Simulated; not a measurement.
# BeTe (F-43m): thermal expansion under pressure, part 2 of 4

How does compression alter the response of BeTe to heat?

DFT RPBE, scalar-relativistic, plane waves, PAW.

So far. Step 2 (Probe on a coarse mesh): The start is under 6.0 GPa at this level and looks like an insulator or semiconductor on this mesh.

The database entry behind the starting cell differs from later determinations by our own check (an axis about 1.5 % short against later determinations), so it need not match the best structure at ambient conditions.

### Step 4. A second relaxation

The relaxation is run once more from where the first one ended, as the script does after a large change of volume or of the gap, with mesh and occupations reviewed.

input.yaml reads:

```yaml
crystal:
  lattice:
    - [0.0, 2.8581015448, 2.8581015448]
    - [2.8581015448, 0.0, 2.8581015448]
    - [2.8581015448, 2.8581015448, 0.0]
  atoms:
    - { symbol: Be, position: [0.0, 0.0, 0.0] }
    - { symbol: Te, position: [0.25, 0.25, 0.25] }
kpoints:
  mp_grid: { grid: [8, 8, 8] }
hamiltonian:
  xc: rpbe
scf:
  occupations: { method: gaussian, width: 0.02 }
output:
  forces: true
  stress: true
  eigenvalues: true
  write_density: true
  write_potential: true
  elf: true
  volumetric_format: npy
relax:
  adjacent_minimum: "off"
  f_tol: 0.005
  max_steps: 80
  cell: { stress_tol: 0.05 }
```

On the command line:

```console
dft run input.yaml --threads 4 --pin off --max-ram 8192MiB --backend cpu --events-out ev --progress --plain --runs-dir out
```

Numbers of over 12 decimals in the logs are rounded to 6 here.

The log of the run:

```text
[...]
Crystal: 2 atoms, lattice volume = 46.694 Å³
Basis set: ecut = 420 eV, 941 PW (Γ), exchange–correlation on 60×60×60 points (8 copies of the dense FFT grid, shifted against one another)
Bands: 13, of which v1, the nominal top of the filled ones, is band 9 counted from 1 (8 counted from 0)
Symmetry: 24 space group operations
[...]
k-points: 29 of 512 (time reversal used)
[...]
SCF iter   1: F=—  HF=-7083.246830 eV  |F-HF|=—  |Δ(HF+E_count)|=         —  Δρ=1.59e-3  dr2=1.13e-3  ethr=1.77e-3  ⟨swp⟩=7.3  Hψ=2491  notcnv=0
[...]
SCF iter   6: F=-7083.247006 eV  HF=-7083.247006 eV  |F-HF|=7.43e-9  |Δ(HF+E_count)|=   5.95e-8  Δρ=3.15e-6  dr2=8.44e-9  ethr=5.56e-10  ⟨swp⟩=10.4  Hψ=2603  notcnv=0
SCF 1 converged in 6 iterations: F = -7083.247006 eV  dr2 = 8.44e-9
[...]
relax step   1: F+E_penalty+E_count = -7083.24700608 eV  Δ(F+E_penalty+E_count) = +0.000e0 eV  max|allowed force component| = 1.301e-16 eV/Å  Δτ_max = 0.0000 Å  P = +0.012 GPa  Ω = 46.694 Å³  (6 SCF iters, dr2 threshold 1.00e-7 eV, accepted)
[...]
SCF iter   1: F=—  HF=-7083.247016 eV  |F-HF|=—  |Δ(HF+E_count)|=         —  Δρ=3.42e-6  dr2=9.40e-9  ethr=1.32e-6  ⟨swp⟩=2.2  Hψ=3339  notcnv=0
eigensolver tolerance schedule: the retry pair's looser diagonalisation over-reported the residual by 25348.21 of it (diagonalisation noise at an unbounded share of the residual, at the tolerance the schedule requests for it); recorded, not acted on — ethr = c·dr2/N_el stays at c = 1.0e-1
[...]
SCF iter   2: F=—  HF=-7083.247006 eV  |F-HF|=—  |Δ(HF+E_count)|=   9.66e-6  Δρ=1.60e-6  dr2=8.50e-10  ethr=5.22e-11  ⟨swp⟩=3.1  Hψ=772  notcnv=0
[...]
SCF iter   4: F=-7083.247006 eV  HF=-7083.247006 eV  |F-HF|=9.09e-13  |Δ(HF+E_count)|=  1.29e-10  Δρ=1.80e-7  dr2=9.44e-12  ethr=1.00e-12  ⟨swp⟩=5.4  Hψ=2033  notcnv=0
SCF 2 converged in 4 iterations: F = -7083.247006 eV  dr2 = 9.44e-12
relax step   2: F+E_penalty+E_count = -7083.24700609 eV  Δ(F+E_penalty+E_count) = -4.517e-9 eV  max|allowed force component| = 1.324e-16 eV/Å  Δτ_max = 0.0000 Å  P = +0.012 GPa  Ω = 46.694 Å³  stress off target by 1.20e-2 GPa  SCF on the basis re-selected at this cell (its energy is not comparable with the rows above)  (4 SCF iters)
[...]
SCF converged after 4 iterations
Free energy (F): -7083.247006 eV
[...]
Internal energy: -7083.247006 eV  (E = F + TS)
E sigma→0 (E₀):  -7083.247006 eV
Fermi energy:    8.011323 eV
[...]
--- Stress (GPa, compression-positive) ---
        0.011997       0.000000      -0.000000
       -0.000000       0.011997       0.000000
       -0.000000       0.000000       0.011997
  P = ⅓ Tr σ = 0.0120 GPa (0.120 kbar)
--- Band table (eV; the first three rows and the last of 29) ---
  k-point 0: bands = [... 5 lower, -5.0733, 6.9150, 6.9150, 6.9150, 10.5169, 10.6032, 10.6032, 10.6032]
  k-point 1: bands = [... 5 lower, -4.9353, 5.6688, 6.6999, 6.6999, 10.4348, 10.9256, 10.9256, 11.8509]
  k-point 2: bands = [... 5 lower, -4.5569, 3.7656, 6.2916, 6.2916, 10.1933, 11.4404, 11.4404, 13.8052]
  k-point 28: bands = [... 5 lower, -3.3604, 2.5173, 3.4815, 3.9453, 12.2859, 12.4536, 12.6016, 12.9474]
--- Relaxed structure (1 steps of the walk, 1 accepted, 1 SCFs on fresh bases) ---
[...]
cell:  # Å, volume = 46.6942 Å³
    - [0.0, 2.8581015448, 2.8581015448]
    - [2.8581015448, 0.0, 2.8581015448]
    - [2.8581015448, 2.8581015448, 0.0]
  atoms:
    - { symbol: Be, position: [0.0, 0.0, 0.0] }
    - { symbol: Te, position: [0.25, 0.25, 0.25] }
```

Wall time 1.6 s (4 threads of Arm Neoverse V1, shared host); peak memory 0.34 GiB; 5.1 s of CPU time.

Little changed from the start: no atom moved by 0.005 Å and no cell edge by 0.1 %.

Numbers from this step:

```yaml
pressure: 0.01200 GPa
```

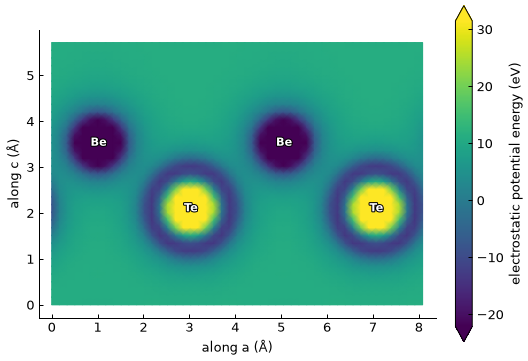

Electrostatic potential energy in the ac plane of a cell with a along [110], b along [-110] and c along [001] of the cube at fractional y = 0.000, with atoms of Be and Te within 0.2 Å of it. With pseudopotentials it is smooth inside the atoms' cores, unlike the true potential. The map starts off the cell's origin, so that atoms lie inside it.

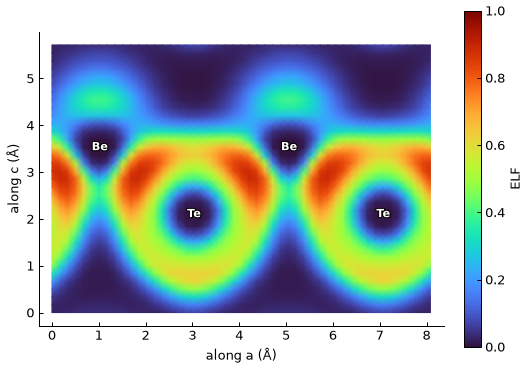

ELF in the ac plane of a cell with a along [110], b along [-110] and c along [001] of the cube at fractional y = 0.000, with atoms of Be and Te within 0.2 Å of it. It is the smooth field of the valence electrons, not physical close to the nuclei. The map starts off the cell's origin, so that atoms lie inside it.

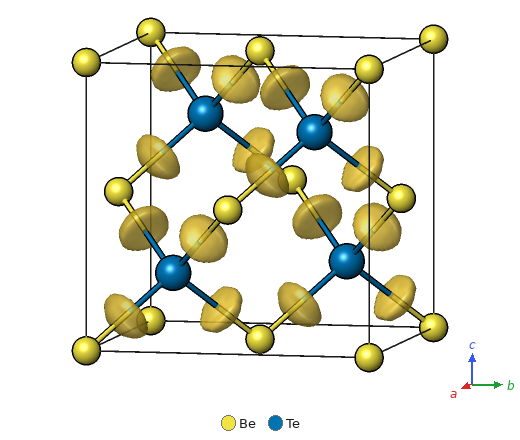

Surface of ELF = 0.8. Bonds to atoms that aren't drawn are left out.

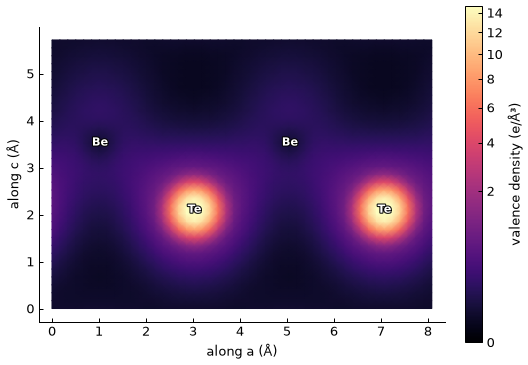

Valence density in the ac plane of a cell with a along [110], b along [-110] and c along [001] of the cube at fractional y = 0.000, with atoms of Be and Te within 0.2 Å of it. It is the smooth field of the valence electrons, not physical close to the nuclei. The map starts off the cell's origin, so that atoms lie inside it. The colour scale is stretched toward low values.

### Step 5. Relaxing to small residual forces and stress

The thresholds are tightened for a last relaxation ahead of the phonons, and where mesh or smearing change with them the cell follows.

input.yaml, the sections that differ from step 4:

```yaml
scf:
  occupations: { method: fixed }
output:
  forces: true
  stress: true
  eigenvalues: true
relax:
  adjacent_minimum: "off"
  f_tol: 0.001
  max_steps: 60
  cell: { stress_tol: 0.01 }
# crystal, kpoints, hamiltonian: as in step 4
```

The log of the run:

```text
[...]
Crystal: 2 atoms, lattice volume = 46.694 Å³
Basis set: ecut = 420 eV, 941 PW (Γ), exchange–correlation on 60×60×60 points (8 copies of the dense FFT grid, shifted against one another)
Bands: 13, of which v1, the nominal top of the filled ones, is band 9 counted from 1 (8 counted from 0)
Symmetry: 24 space group operations
[...]
k-points: 29 of 512 (time reversal used)
[...]
k-point 28: bands = [... 5 lower, -3.3636, 2.5145, 3.4790, 3.9427, 12.2816, 12.4487, 12.5977, 12.9420]
--- Relaxed structure (2 steps of the walk, 2 accepted, 1 SCFs on fresh bases) ---
[...]
cell:  # Å, volume = 46.7090 Å³
    - [0, 2.858404, 2.858404]
    - [2.858404, 0, 2.858404]
    - [2.858404, 2.858404, 0]
  atoms:
    - { symbol: Be, position: [0, 0, 0] }
    - { symbol: Te, position: [0.25, 0.25, 0.25] }
[key lines of the parts left out:]
SCF converged after 5 iterations
Free energy (F): -7083.247007 eV
Fermi energy:    6.910934 eV
P = ⅓ Tr σ = -0.0048 GPa (-0.048 kbar)
```

The job ended after 2 s (4 threads; peak memory 0.34 GiB).

Little changed from the start: no atom moved by 0.005 Å and no cell edge by 0.1 %.

Numbers from this step:

```
pressure : -0.004751 GPa
```

The residual pressure is -0.0048 GPa, small enough for phonons.

### Step 6. An input with a fault

This input was changed on purpose, to see how the program answers.

input.yaml reads:

```yaml
crystal:
  lattice:
    - [0.0, 2.8584041238, 2.8584041238]
    - [2.8584041238, 0.0, 2.8584041238]
    - [2.8584041238, 2.8584041238, 0.0]
  atoms:
    - { symbol: Be, position: [0.0, 0.0, 0.0] }
    - { symbol: Te, position: [0.25, 0.25, 0.25] }
kpoints:
  mp_grid: { grid: [8, 8, 8] }
hamiltonian:
  xc: rpbe
scf:
  occupations: { method: fixed }
  max_iter: 60
output:
  eigenvalues: true
phonons:
  method: dfpt
  qmesh: [4, 4, 4]
  temperatures: { t_max: 500, t_step: -50 }
  thermal_expansion: {}
```

The log of the run:

```text
Error: invalid value for `phonons.temperatures.t_step`: must be finite and > 0; got -50 K
```

Run time: 0.03 s. Hardware: 4 threads; peak memory 0.032 GiB.

The input was rejected at the start.

The program's message: “Error: invalid value for `phonons.temperatures.t_step`: must be finite and > 0; got -50 K”

The fault put into the input: a negative temperature step.

### Step 7. Relaxation under pressure, pressure 2 GPa

The study at pressure needs a start near its own equilibrium, so the cell is first relaxed to that pressure.

input.yaml, the sections that differ from step 6:

```yaml
scf:
  occupations: { method: fixed }
output:
  forces: true
  stress: true
  eigenvalues: true
relax:
  adjacent_minimum: "off"
  f_tol: 0.001
  max_steps: 60
  cell: { stress_tol: 0.05, p_target: 2.0 }
# crystal, kpoints, hamiltonian: as in step 6
# phonons: removed
```

The log of the run:

```text
[...]
Crystal: 2 atoms, lattice volume = 46.709 Å³
Basis set: ecut = 420 eV, 941 PW (Γ), exchange–correlation on 60×60×60 points (8 copies of the dense FFT grid, shifted against one another)
Bands: 13, of which v1, the nominal top of the filled ones, is band 9 counted from 1 (8 counted from 0)
Symmetry: 24 space group operations
[...]
k-points: 29 of 512 (time reversal used)
[...]
k-point 28: bands = [... 5 lower, -3.0020, 2.8275, 3.7601, 4.2422, 12.7607, 12.9885, 13.0344, 13.5534]
--- Relaxed structure (4 steps of the walk, 4 accepted, 1 SCFs on fresh bases) ---
[...]
cell:  # Å, volume = 45.0834 Å³
    - [0, 2.824850, 2.824850]
    - [2.824850, 0, 2.824850]
    - [2.824850, 2.824850, 0]
  atoms:
    - { symbol: Be, position: [0, 0, 0] }
    - { symbol: Te, position: [0.25, 0.25, 0.25] }
[key lines of the parts left out:]
SCF converged after 5 iterations
Free energy (F): -7083.237208 eV
Fermi energy:    7.375000 eV
P = ⅓ Tr σ = 1.9963 GPa (19.963 kbar)
```

Wall time 3.3 s (4 threads); peak memory 0.34 GiB.

Relaxation path:

```tsv
step	energy less that of the first step (eV)	largest force component (eV/Å)	pressure (GPa)	volume (Å³)
1	0.0000	0.0000	0.00	46.71
2	0.0228	0.0000	3.17	44.25
3	0.0091	0.0000	1.94	45.13
4	0.0096	0.0000	2.00	45.08
5*	0.0098	0.0000	2.00	45.08
```

Relaxation steps marked * repeat the geometry before them on a plane-wave basis chosen anew for their cell, so energy and pressure can jump there.

Forces are held to the 24 operations that the run works with; a distortion that breaks them can't arise in this run.

```tsv
conventional cell, symmetrised	before	after	change
a (Å)	5.717	5.650	-1.2 %
b (Å)	5.717	5.650	-1.2 %
c (Å)	5.717	5.650	-1.2 %
volume (Å³/atom)	23.35	22.54	-3.5 %
```

The relaxed structure:

```xyz
2
Lattice="0.0000 2.8249 2.8249 2.8249 0.0000 2.8249 2.8249 2.8249 0.0000" Properties=species:S:1:pos:R:3 pbc="T T T"
Be    0.0000    0.0000    0.0000
Te    1.4124    1.4124    1.4124
```

Numbers from this step:

- pressure: 1.996 GPa
- gap on the k-mesh: 2.106 eV
- volume per atom: 22.54 Å³

[end of part 2 of 4]

[Logs are printed without paths, hosts, clocks, repeated set-up lines and the standing remarks that a program may print on its own settings, such as how far it seeks lower states.]

[Hosts, paths, dates, database ids (printed as entryN), source tags and the programs' standing remarks are cut or masked in the printed files.]

[A step with changed settings may run another functional than the one named; its input shows which.]
